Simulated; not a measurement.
## Run report: Hf₈TeO₁₅, geometry relaxation (part 1 of 3)

- system: Hf₈TeO₁₅ (defect cell, 24 atoms in the cell)
- method: DFT PBEsol, scalar-relativistic, plane waves, PAW, no spin polarisation

The structure derives from a Materials Project entry. It belongs to a series of runs on one base structure; here: Te_O, charge +0, atoms relaxed at the host's cell.

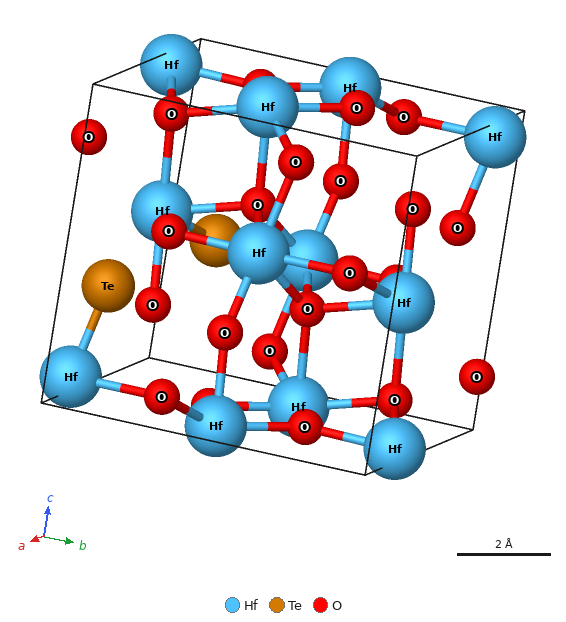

Figure 1. The structure as given in the input (ball-and-stick view of the cell of the calculation, seen slightly off an axis). An atom can appear more than once, as a periodic image.

## Input file
```yaml
crystal:
  lattice:
    - [4.2172845437, 0.0, 5.1949679113]
    - [-5.0956762395, 5.1770571806, 0.0019234373]
    - [-5.0956762395, -5.1770571806, 0.0019234373]
  atoms:
    - { symbol: Hf, position: [0.7081795841, 0.9440393402, 0.486993507] }
    - { symbol: Hf, position: [0.7081795841, 0.4440393402, 0.986993507] }
    - { symbol: Hf, position: [0.7918204159, 0.013006493, 0.0559606598] }
    - { symbol: Hf, position: [0.7918204159, 0.513006493, 0.5559606598] }
    - { symbol: Hf, position: [0.2918204159, 0.5559606598, 0.013006493] }
    - { symbol: Hf, position: [0.2918204159, 0.0559606598, 0.513006493] }
    - { symbol: Hf, position: [0.2081795841, 0.486993507, 0.4440393402] }
    - { symbol: Hf, position: [0.2081795841, 0.986993507, 0.9440393402] }
    - { symbol: Te, position: [0.9799930223, 0.1373375156, 0.3955208615] }
    - { symbol: O, position: [0.9799930223, 0.6373375156, 0.8955208615] }
    - { symbol: O, position: [0.5200069777, 0.6044791385, 0.3626624844] }
    - { symbol: O, position: [0.5200069777, 0.1044791385, 0.8626624844] }
    - { symbol: O, position: [0.0200069777, 0.3626624844, 0.1044791385] }
    - { symbol: O, position: [0.0200069777, 0.8626624844, 0.6044791385] }
    - { symbol: O, position: [0.4799930223, 0.8955208615, 0.1373375156] }
    - { symbol: O, position: [0.4799930223, 0.3955208615, 0.6373375156] }
    - { symbol: O, position: [0.3408778816, 0.8034924024, 0.4661506019] }
    - { symbol: O, position: [0.3408778816, 0.3034924024, 0.9661506019] }
    - { symbol: O, position: [0.1591221184, 0.5338493981, 0.6965075976] }
    - { symbol: O, position: [0.1591221184, 0.0338493981, 0.1965075976] }
    - { symbol: O, position: [0.6591221184, 0.6965075976, 0.0338493981] }
    - { symbol: O, position: [0.6591221184, 0.1965075976, 0.5338493981] }
    - { symbol: O, position: [0.8408778816, 0.9661506019, 0.8034924024] }
    - { symbol: O, position: [0.8408778816, 0.4661506019, 0.3034924024] }
  host:
    lattice:
      - [5.0956762395, 0.0, -0.0019234373]
      - [0.0, 5.1770571806, 0.0]
      - [-0.8783916959, 0.0, 5.1968913486]
    atoms:
      - { symbol: Hf, position: [0.2771467369, 0.4570458332, 0.7081795841] }
      - { symbol: Hf, position: [0.7228532631, 0.9570458332, 0.7918204159] }
      - { symbol: Hf, position: [0.7228532631, 0.5429541668, 0.2918204159] }
      - { symbol: Hf, position: [0.2771467369, 0.0429541668, 0.2081795841] }
      - { symbol: O, position: [0.4471346452, 0.7418166541, 0.9799930223] }
      - { symbol: O, position: [0.5528653548, 0.2418166541, 0.5200069777] }
      - { symbol: O, position: [0.5528653548, 0.2581833459, 0.0200069777] }
      - { symbol: O, position: [0.4471346452, 0.7581833459, 0.4799930223] }
      - { symbol: O, position: [0.0712348773, 0.3373418005, 0.3408778816] }
      - { symbol: O, position: [0.9287651227, 0.8373418005, 0.1591221184] }
      - { symbol: O, position: [0.9287651227, 0.6626581995, 0.6591221184] }
      - { symbol: O, position: [0.0712348773, 0.1626581995, 0.8408778816] }
basis:
  ecutwfc: 420
  xc_grid: 2
kpoints:
  mp_grid: { grid: [2, 2, 2], shift: [0.5, 0.5, 0.5] }
hamiltonian:
  xc: pbesol
scf:
  occupations: { method: gaussian, width: 0.02 }
output:
  forces: true
  stress: false
  eigenvalues: true
  charged_corrections: { defect_position: [0.97999302, 0.13733752, 0.39552086] }
  write_density: true
  write_potential: true
  elf: true
  volumetric_format: npy
relax:
  adjacent_minimum: "off"
  f_tol: 0.03
  max_steps: 40
```

Command:
```bash
dft run input.yaml --threads 8 --pin off --max-ram 16384MiB --backend cpu --events-out ev --progress --plain --runs-dir out
```

## Log
```
Engine: dft, aarch64-unknown-linux-gnu
Pseudopotentials: kind: paw
Pseudopotential: Hf, paw, valence charge 26, recommended cutoff 420 eV (normal), Hf.paw
Pseudopotential: Te, paw, valence charge 16, recommended cutoff 420 eV (normal), Te.paw
Pseudopotential: O, paw, valence charge 6, recommended cutoff 420 eV (normal), O.paw
Functional definition: PBEsol
  exchange = pbesol_x
  correlation = pbesol_c
Crystal: 24 atoms, lattice volume = 274.177 Å³
Basis set: ecut = 420 eV, 5369 PW (Γ), exchange–correlation on 90×100×100 points (8 copies of the dense FFT grid, shifted against one another)
Bands: 189, of which v1, the nominal top of the filled ones, is band 157 counted from 1 (156 counted from 0)
Symmetry: 1 space group operations
Space group: P1 (ITA 1), of the structure as read, at distance tolerance 6.5e-5 Å
k-points: 4 of 8 (time reversal used)
Non-local potential: Hf, projectors of the file, l = 0: 3, l = 1: 2, l = 2: 2, l = 3: 3
Non-local potential: Te, projectors of the file, l = 0: 2, l = 1: 2, l = 2: 2, l = 3: 2
Non-local potential: O, projectors of the file, l = 0: 2, l = 1: 2, l = 2: 1
PAW form: soft (Blöchl's): semilocal exchange-correlation on the pseudo side does not see the compensation charge
PAW frozen core: Hf, regenerated for the run's functional, and the local potential with it (the file was generated under x = pbe(κ = 0.804, μ = 0.2195149727645171), c = pbe(β = 0.06672455060314922))
PAW frozen core: Te, regenerated for the run's functional, and the local potential with it (the file was generated under x = pbe(κ = 0.804, μ = 0.2195149727645171), c = pbe(β = 0.06672455060314922))
PAW frozen core: O, regenerated for the run's functional, and the local potential with it (the file was generated under x = pbe(κ = 0.804, μ = 0.2195149727645171), c = pbe(β = 0.06672455060314922))
PAW one-centre angular grid: Hf, 590 points (default); XC on 64 Gauss nodes
PAW one-centre angular grid: Te, 590 points (default); XC on 64 Gauss nodes
PAW one-centre angular grid: O, 110 points (default); XC on 64 Gauss nodes
Initial density: superposition of atomic densities (neutral atoms: chi_scale 0, normalization atom), corrected by the library's trained network
Initial wavefunctions: pseudopotential atomic-orbital guess
Functional: x = pbesol(κ = 0.804, μ = 0.12345679012345678), c = pbesol(β = 0.046)
SCF iter   1: F=—  HF=-140124.053747 eV  |F-HF|=—  |Δ(HF+E_count)|=         —  Δρ=1.92e-2  dr2=8.03e-1  ethr=1.77e-3  ⟨swp⟩=6.0  Hψ=2409  notcnv=0  defer=71
preconditioner: auto → Resta (q_TF=auto, 2.791 Å⁻¹)  ε∞=5.3  [insulator: Δε(μ)=3.216 eV  Ē_g=18.720 eV  σ=0.020 eV  W_gap=1.00  n_scr=104 (ndim 8)  ℏωp=38.7 eV  f_vac=0.069  D(μ)=0.00/eV (n_scr^D=0)  ε∞_Penn≈5.3]
SCF iter   2: F=—  HF=-140123.857601 eV  |F-HF|=—  |Δ(HF+E_count)|=   1.96e-1  Δρ=4.06e-3  dr2=2.49e-2  ethr=2.56e-4  ⟨swp⟩=2.0  Hψ=1363  notcnv=0  defer=105
SCF iter   3: F=—  HF=-140123.856201 eV  |F-HF|=—  |Δ(HF+E_count)|=   1.40e-3  Δρ=2.11e-3  dr2=7.54e-3  ethr=7.92e-6  ⟨swp⟩=2.0  Hψ=1250  notcnv=0  defer=105
SCF iter   4: F=—  HF=-140123.857447 eV  |F-HF|=—  |Δ(HF+E_count)|=   1.25e-3  Δρ=1.01e-3  dr2=2.13e-3  ethr=2.40e-6  ⟨swp⟩=2.0  Hψ=1286  notcnv=0  defer=105
SCF iter   5: F=—  HF=-140123.856539 eV  |F-HF|=—  |Δ(HF+E_count)|=   9.08e-4  Δρ=3.02e-4  dr2=2.41e-4  ethr=6.79e-7  ⟨swp⟩=2.0  Hψ=1274  notcnv=0  defer=105
SCF iter   6: F=—  HF=-140123.856567 eV  |F-HF|=—  |Δ(HF+E_count)|=   2.79e-5  Δρ=8.00e-5  dr2=2.57e-5  ethr=7.66e-8  ⟨swp⟩=2.8  Hψ=1259  notcnv=0  defer=105
SCF iter   7: F=-140123.856569 eV  HF=-140123.856575 eV  |F-HF|=6.34e-6  |Δ(HF+E_count)|=   8.07e-6  Δρ=5.20e-5  dr2=6.99e-6  ethr=7.17e-9  ⟨swp⟩=17.2  Hψ=8165  notcnv=0
SCF 1 converged in 7 iterations: F = -140123.856569 eV  dr2 = 6.99e-6
  greatest PAW one-centre occupation: 1.002 electrons in one spin orbital (limit 2), on the Te atom at site 8 (counted from 0), in its partial waves of l = 2
relax step   1: F+E_penalty+E_count = -140123.85656869 eV  Δ(F+E_penalty+E_count) = +0.000e0 eV  max|allowed force component| = 1.286e1 eV/Å  Δτ_max = 0.0000 Å  (7 SCF iters, dr2 threshold 2.25e-5 eV, accepted)
Initial density: handed on by an earlier stage of this run
Initial wavefunctions: those handed on with the density
iter 1 solved again at ethr=5.99e-4 eV; its pass at ethr=3.10e-3 eV (dr2=1.88e0 eV) is discarded
SCF iter   1: F=—  HF=-140130.811440 eV  |F-HF|=—  |Δ(HF+E_count)|=         —  Δρ=2.61e-2  dr2=1.91e0  ethr=5.99e-4  ⟨swp⟩=1.0  Hψ=2680  notcnv=0  defer=100
preconditioner: auto → Resta (q_TF=auto, 2.791 Å⁻¹)  ε∞=5.2  [insulator: Δε(μ)=2.362 eV  Ē_g=18.788 eV  σ=0.020 eV  W_gap=1.00  n_scr=104 (ndim 8)  ℏωp=38.7 eV  f_vac=0.061  D(μ)=0.00/eV (n_scr^D=0)  ε∞_Penn≈5.2]
SCF iter   2: F=—  HF=-140130.392993 eV  |F-HF|=—  |Δ(HF+E_count)|=   4.18e-1  Δρ=1.12e-2  dr2=2.73e-1  ethr=5.99e-4  ⟨swp⟩=3.0  Hψ=1249  notcnv=0  defer=100
SCF iter   3: F=—  HF=-140130.319249 eV  |F-HF|=—  |Δ(HF+E_count)|=   7.37e-2  Δρ=3.99e-3  dr2=3.13e-2  ethr=8.69e-5  ⟨swp⟩=3.0  Hψ=1120  notcnv=0  defer=100
SCF iter   4: F=—  HF=-140130.312591 eV  |F-HF|=—  |Δ(HF+E_count)|=   6.66e-3  Δρ=1.05e-3  dr2=2.67e-3  ethr=9.96e-6  ⟨swp⟩=2.5  Hψ=1286  notcnv=0  defer=100
SCF iter   5: F=—  HF=-140130.312536 eV  |F-HF|=—  |Δ(HF+E_count)|=   5.48e-5  Δρ=4.80e-4  dr2=6.04e-4  ethr=8.52e-7  ⟨swp⟩=2.0  Hψ=1264  notcnv=0  defer=100
SCF iter   6: F=—  HF=-140130.312412 eV  |F-HF|=—  |Δ(HF+E_count)|=   1.24e-4  Δρ=1.86e-4  dr2=1.06e-4  ethr=1.92e-7  ⟨swp⟩=2.0  Hψ=1317  notcnv=0  defer=100
SCF iter   7: F=-140130.312405 eV  HF=-140130.312419 eV  |F-HF|=1.45e-5  |Δ(HF+E_count)|=   7.54e-6  Δρ=8.09e-5  dr2=2.28e-5  ethr=3.18e-8  ⟨swp⟩=15.5  Hψ=7258  notcnv=0
SCF 2 converged in 7 iterations: F = -140130.312405 eV  dr2 = 2.28e-5
  greatest PAW one-centre occupation: 1.000 electrons in one spin orbital (limit 2), on the Te atom at site 8 (counted from 0), in its partial waves of l = 2
relax step   2: F+E_penalty+E_count = -140130.31240487 eV  Δ(F+E_penalty+E_count) = -6.456e0 eV  max|allowed force component| = 3.715e0 eV/Å  Δτ_max = 0.1950 Å  (7 SCF iters, dr2 threshold 1.00e-4 eV, accepted)
iter 1 solved again at ethr=2.66e-4 eV; its pass at ethr=3.10e-3 eV (dr2=8.34e-1 eV) is discarded
SCF iter   1: F=—  HF=-140132.112452 eV  |F-HF|=—  |Δ(HF+E_count)|=         —  Δρ=2.27e-2  dr2=8.36e-1  ethr=2.66e-4  ⟨swp⟩=1.0  Hψ=2824  notcnv=0  defer=106
preconditioner: auto → Resta (q_TF=auto, 2.791 Å⁻¹)  ε∞=5.3  [insulator: Δε(μ)=2.462 eV  Ē_g=18.746 eV  σ=0.020 eV  W_gap=1.00  n_scr=104 (ndim 8)  ℏωp=38.7 eV  f_vac=0.058  D(μ)=0.00/eV (n_scr^D=0)  ε∞_Penn≈5.3]
SCF iter   2: F=—  HF=-140131.925862 eV  |F-HF|=—  |Δ(HF+E_count)|=   1.87e-1  Δρ=1.12e-2  dr2=1.85e-1  ethr=2.66e-4  ⟨swp⟩=3.0  Hψ=978  notcnv=0  defer=106
SCF iter   3: F=—  HF=-140131.887243 eV  |F-HF|=—  |Δ(HF+E_count)|=   3.86e-2  Δρ=3.01e-3  dr2=1.73e-2  ethr=5.90e-5  ⟨swp⟩=3.5  Hψ=1292  notcnv=0  defer=106
SCF iter   4: F=—  HF=-140131.882934 eV  |F-HF|=—  |Δ(HF+E_count)|=   4.31e-3  Δρ=9.31e-4  dr2=2.05e-3  ethr=5.52e-6  ⟨swp⟩=2.0  Hψ=1402  notcnv=0  defer=106
SCF iter   5: F=—  HF=-140131.882809 eV  |F-HF|=—  |Δ(HF+E_count)|=   1.26e-4  Δρ=3.37e-4  dr2=2.94e-4  ethr=6.53e-7  ⟨swp⟩=2.0  Hψ=1278  notcnv=0  defer=106
SCF iter   6: F=—  HF=-140131.882721 eV  |F-HF|=—  |Δ(HF+E_count)|=   8.81e-5  Δρ=1.39e-4  dr2=5.54e-5  ethr=3.18e-8  ⟨swp⟩=15.5  Hψ=7751  notcnv=0
SCF iter   7: F=-140131.882725 eV  HF=-140131.882726 eV  |F-HF|=1.28e-6  |Δ(HF+E_count)|=   5.76e-6  Δρ=5.34e-5  dr2=8.73e-6  ethr=1.76e-8  ⟨swp⟩=12.0  Hψ=7573  notcnv=0
SCF 3 converged in 7 iterations: F = -140131.882725 eV  dr2 = 8.73e-6
relax step   3: F+E_penalty+E_count = -140131.88272510 eV  Δ(F+E_penalty+E_count) = -1.570e0 eV  max|allowed force component| = 2.443e0 eV/Å  Δτ_max = 0.2000 Å  (7 SCF iters, dr2 threshold 1.00e-4 eV, accepted)
SCF iter   1: F=—  HF=-140132.507612 eV  |F-HF|=—  |Δ(HF+E_count)|=         —  Δρ=1.47e-2  dr2=5.28e-1  ethr=7.44e-4  ⟨swp⟩=4.2  Hψ=1828  notcnv=0  defer=88
preconditioner: auto → Resta (q_TF=auto, 2.791 Å⁻¹)  ε∞=5.3  [insulator: Δε(μ)=2.002 eV  Ē_g=18.736 eV  σ=0.020 eV  W_gap=1.00  n_scr=104 (ndim 8)  ℏωp=38.7 eV  f_vac=0.054  D(μ)=0.00/eV (n_scr^D=0)  ε∞_Penn≈5.3]
SCF iter   2: F=—  HF=-140132.384286 eV  |F-HF|=—  |Δ(HF+E_count)|=   1.23e-1  Δρ=7.06e-3  dr2=9.39e-2  ethr=1.68e-4  ⟨swp⟩=3.0  Hψ=909  notcnv=0  defer=111
SCF iter   3: F=—  HF=-140132.360124 eV  |F-HF|=—  |Δ(HF+E_count)|=   2.42e-2  Δρ=1.98e-3  dr2=7.88e-3  ethr=2.99e-5  ⟨swp⟩=3.0  Hψ=1275  notcnv=0  defer=111
SCF iter   4: F=—  HF=-140132.358303 eV  |F-HF|=—  |Δ(HF+E_count)|=   1.82e-3  Δρ=6.69e-4  dr2=9.43e-4  ethr=2.51e-6  ⟨swp⟩=2.0  Hψ=1401  notcnv=0  defer=111
SCF iter   5: F=—  HF=-140132.358177 eV  |F-HF|=—  |Δ(HF+E_count)|=   1.26e-4  Δρ=2.08e-4  dr2=1.13e-4  ethr=3.00e-7  ⟨swp⟩=2.0  Hψ=1273  notcnv=0  defer=111
SCF iter   6: F=-140132.358136 eV  HF=-140132.358147 eV  |F-HF|=1.09e-5  |Δ(HF+E_count)|=   3.05e-5  Δρ=9.32e-5  dr2=2.41e-5  ethr=3.18e-8  ⟨swp⟩=16.8  Hψ=8291  notcnv=0
SCF 4 converged in 6 iterations: F = -140132.358136 eV  dr2 = 2.41e-5
  greatest PAW one-centre occupation: 0.999 electrons in one spin orbital (limit 2), on the Te atom at site 8 (counted from 0), in its partial waves of l = 2
relax step   4: F+E_penalty+E_count = -140132.35813576 eV  Δ(F+E_penalty+E_count) = -4.754e-1 eV  max|allowed force component| = 9.001e-1 eV/Å  Δτ_max = 0.1923 Å  (6 SCF iters, dr2 threshold 1.00e-4 eV, accepted)
iter 1 solved again at ethr=1.68e-4 eV; its pass at ethr=3.10e-3 eV (dr2=5.27e-1 eV) is discarded
SCF iter   1: F=—  HF=-140132.591989 eV  |F-HF|=—  |Δ(HF+E_count)|=         —  Δρ=1.97e-2  dr2=5.27e-1  ethr=1.68e-4  ⟨swp⟩=1.0  Hψ=2568  notcnv=0  defer=106
preconditioner: auto → Resta (q_TF=auto, 2.791 Å⁻¹)  ε∞=5.3  [insulator: Δε(μ)=2.388 eV  Ē_g=18.727 eV  σ=0.020 eV  W_gap=1.00  n_scr=104 (ndim 8)  ℏωp=38.7 eV  f_vac=0.052  D(μ)=0.00/eV (n_scr^D=0)  ε∞_Penn≈5.3]
SCF iter   2: F=—  HF=-140132.473757 eV  |F-HF|=—  |Δ(HF+E_count)|=   1.18e-1  Δρ=1.00e-2  dr2=1.29e-1  ethr=1.68e-4  ⟨swp⟩=3.0  Hψ=1273  notcnv=0  defer=106
SCF iter   3: F=—  HF=-140132.448453 eV  |F-HF|=—  |Δ(HF+E_count)|=   2.53e-2  Δρ=2.60e-3  dr2=1.32e-2  ethr=4.11e-5  ⟨swp⟩=3.0  Hψ=1290  notcnv=0  defer=106
SCF iter   4: F=—  HF=-140132.445429 eV  |F-HF|=—  |Δ(HF+E_count)|=   3.02e-3  Δρ=8.27e-4  dr2=1.63e-3  ethr=4.20e-6  ⟨swp⟩=2.0  Hψ=1382  notcnv=0  defer=106
SCF iter   5: F=—  HF=-140132.445305 eV  |F-HF|=—  |Δ(HF+E_count)|=   1.24e-4  Δρ=2.85e-4  dr2=2.06e-4  ethr=5.18e-7  ⟨swp⟩=2.0  Hψ=1140  notcnv=0  defer=106
SCF iter   6: F=—  HF=-140132.445284 eV  |F-HF|=—  |Δ(HF+E_count)|=   2.11e-5  Δρ=1.18e-4  dr2=3.37e-5  ethr=3.18e-8  ⟨swp⟩=16.8  Hψ=8035  notcnv=0
SCF iter   7: F=-140132.445289 eV  HF=-140132.445289 eV  |F-HF|=3.21e-8  |Δ(HF+E_count)|=   5.07e-6  Δρ=4.13e-5  dr2=4.77e-6  ethr=1.07e-8  ⟨swp⟩=11.2  Hψ=7515  notcnv=0
SCF 5 converged in 7 iterations: F = -140132.445289 eV  dr2 = 4.77e-6
relax step   5: F+E_penalty+E_count = -140132.44528941 eV  Δ(F+E_penalty+E_count) = -8.715e-2 eV  max|allowed force component| = 5.020e-1 eV/Å  Δτ_max = 0.1940 Å  (7 SCF iters, dr2 threshold 1.00e-4 eV, accepted)
SCF iter   1: F=—  HF=-140132.655895 eV  |F-HF|=—  |Δ(HF+E_count)|=         —  Δρ=1.59e-2  dr2=4.12e-1  ethr=1.05e-3  ⟨swp⟩=4.0  Hψ=1829  notcnv=0  defer=68
preconditioner: auto → Resta (q_TF=auto, 2.791 Å⁻¹)  ε∞=5.3  [insulator: Δε(μ)=2.270 eV  Ē_g=18.719 eV  σ=0.020 eV  W_gap=1.00  n_scr=104 (ndim 8)  ℏωp=38.7 eV  f_vac=0.051  D(μ)=0.00/eV (n_scr^D=0)  ε∞_Penn≈5.3]
SCF iter   2: F=—  HF=-140132.556442 eV  |F-HF|=—  |Δ(HF+E_count)|=   9.95e-2  Δρ=8.01e-3  dr2=9.54e-2  ethr=1.31e-4  ⟨swp⟩=2.0  Hψ=904  notcnv=0  defer=101
SCF iter   3: F=—  HF=-140132.533679 eV  |F-HF|=—  |Δ(HF+E_count)|=   2.28e-2  Δρ=2.09e-3  dr2=9.10e-3  ethr=3.04e-5  ⟨swp⟩=3.0  Hψ=1297  notcnv=0  defer=101
SCF iter   4: F=—  HF=-140132.531315 eV  |F-HF|=—  |Δ(HF+E_count)|=   2.36e-3  Δρ=6.37e-4  dr2=9.70e-4  ethr=2.90e-6  ⟨swp⟩=2.0  Hψ=1407  notcnv=0  defer=101
SCF iter   5: F=—  HF=-140132.531241 eV  |F-HF|=—  |Δ(HF+E_count)|=   7.41e-5  Δρ=2.19e-4  dr2=1.23e-4  ethr=3.09e-7  ⟨swp⟩=2.0  Hψ=1255  notcnv=0  defer=101
SCF iter   6: F=-140132.531205 eV  HF=-140132.531214 eV  |F-HF|=9.40e-6  |Δ(HF+E_count)|=   2.68e-5  Δρ=9.34e-5  dr2=2.12e-5  ethr=1.09e-8  ⟨swp⟩=16.2  Hψ=7726  notcnv=0
SCF 6 converged in 6 iterations: F = -140132.531205 eV  dr2 = 2.12e-5
relax step   6: F+E_penalty+E_count = -140132.53120463 eV  Δ(F+E_penalty+E_count) = -8.592e-2 eV  max|allowed force component| = 3.455e-1 eV/Å  Δτ_max = 0.2000 Å  (6 SCF iters, dr2 threshold 3.42e-5 eV, accepted)
SCF iter   1: F=—  HF=-140132.572969 eV  |F-HF|=—  |Δ(HF+E_count)|=         —  Δρ=5.49e-3  dr2=5.25e-2  ethr=1.09e-4  ⟨swp⟩=4.0  Hψ=1482  notcnv=0  defer=97
preconditioner: auto → Resta (q_TF=auto, 2.791 Å⁻¹)  ε∞=5.3  [insulator: Δε(μ)=2.226 eV  Ē_g=18.719 eV  σ=0.020 eV  W_gap=1.00  n_scr=104 (ndim 8)  ℏωp=38.7 eV  f_vac=0.051  D(μ)=0.00/eV (n_scr^D=0)  ε∞_Penn≈5.3]
SCF iter   2: F=—  HF=-140132.560734 eV  |F-HF|=—  |Δ(HF+E_count)|=   1.22e-2  Δρ=2.69e-3  dr2=1.04e-2  ethr=1.67e-5  ⟨swp⟩=2.0  Hψ=910  notcnv=0  defer=97
SCF iter   3: F=—  HF=-140132.558102 eV  |F-HF|=—  |Δ(HF+E_count)|=   2.63e-3  Δρ=8.18e-4  dr2=1.33e-3  ethr=3.30e-6  ⟨swp⟩=2.0  Hψ=1266  notcnv=0  defer=97
SCF iter   4: F=—  HF=-140132.557862 eV  |F-HF|=—  |Δ(HF+E_count)|=   2.39e-4  Δρ=2.29e-4  dr2=1.06e-4  ethr=4.23e-7  ⟨swp⟩=2.0  Hψ=1136  notcnv=0  defer=97
SCF iter   5: F=-140132.557847 eV  HF=-140132.557855 eV  |F-HF|=8.48e-6  |Δ(HF+E_count)|=   6.93e-6  Δρ=6.25e-5  dr2=1.07e-5  ethr=1.18e-8  ⟨swp⟩=15.8  Hψ=7294  notcnv=0
SCF 7 converged in 5 iterations: F = -140132.557847 eV  dr2 = 1.07e-5
relax step   7: F+E_penalty+E_count = -140132.55784698 eV  Δ(F+E_penalty+E_count) = -2.664e-2 eV  max|allowed force component| = 8.126e-2 eV/Å  Δτ_max = 0.0498 Å  (5 SCF iters, dr2 threshold 3.71e-5 eV, accepted)
SCF iter   1: F=—  HF=-140132.561096 eV  |F-HF|=—  |Δ(HF+E_count)|=         —  Δρ=1.66e-3  dr2=4.74e-3  ethr=1.67e-5  ⟨swp⟩=3.0  Hψ=1446  notcnv=0  defer=97
preconditioner: auto → Resta (q_TF=auto, 2.791 Å⁻¹)  ε∞=5.3  [insulator: Δε(μ)=2.224 eV  Ē_g=18.715 eV  σ=0.020 eV  W_gap=1.00  n_scr=104 (ndim 8)  ℏωp=38.7 eV  f_vac=0.051  D(μ)=0.00/eV (n_scr^D=0)  ε∞_Penn≈5.3]
SCF iter   2: F=—  HF=-140132.559966 eV  |F-HF|=—  |Δ(HF+E_count)|=   1.13e-3  Δρ=8.16e-4  dr2=9.67e-4  ethr=1.51e-6  ⟨swp⟩=2.0  Hψ=892  notcnv=0  defer=97
SCF iter   3: F=—  HF=-140132.559704 eV  |F-HF|=—  |Δ(HF+E_count)|=   2.61e-4  Δρ=1.95e-4  dr2=7.41e-5  ethr=3.08e-7  ⟨swp⟩=2.0  Hψ=1245  notcnv=0  defer=97
SCF iter   4: F=—  HF=-140132.559680 eV  |F-HF|=—  |Δ(HF+E_count)|=   2.42e-5  Δρ=6.94e-5  dr2=9.06e-6  ethr=2.36e-8  ⟨swp⟩=2.0  Hψ=1259  notcnv=0  defer=97
SCF iter   5: F=—  HF=-140132.559679 eV  |F-HF|=—  |Δ(HF+E_count)|=   1.24e-6  Δρ=2.14e-5  dr2=1.06e-6  ethr=2.89e-9  ⟨swp⟩=2.0  Hψ=1235  notcnv=0  defer=97
SCF iter   6: F=—  HF=-140132.559679 eV  |F-HF|=—  |Δ(HF+E_count)|=   1.37e-7  Δρ=9.00e-6  dr2=2.18e-7  ethr=3.38e-10  ⟨swp⟩=2.0  Hψ=1259  notcnv=0  defer=97
SCF iter   7: F=-140132.559679 eV  HF=-140132.559679 eV  |F-HF|=1.83e-9  |Δ(HF+E_count)|=   7.39e-9  Δρ=3.21e-6  dr2=3.03e-8  ethr=3.18e-11  ⟨swp⟩=14.2  Hψ=6059  notcnv=0
SCF 8 converged in 7 iterations: F = -140132.559679 eV  dr2 = 3.03e-8
relax step   8: F+E_penalty+E_count = -140132.55967888 eV  Δ(F+E_penalty+E_count) = -1.832e-3 eV  max|allowed force component| = 1.922e-2 eV/Å  Δτ_max = 0.0172 Å  (7 SCF iters, accepted)
```

Run time: the PBEsol relaxation behind this (24 atoms in its input) took 93 s (wall time) on 8 threads of Arm Neoverse N1, with a peak memory of 1.3 GiB. The machine was shared, and the program was a development build.
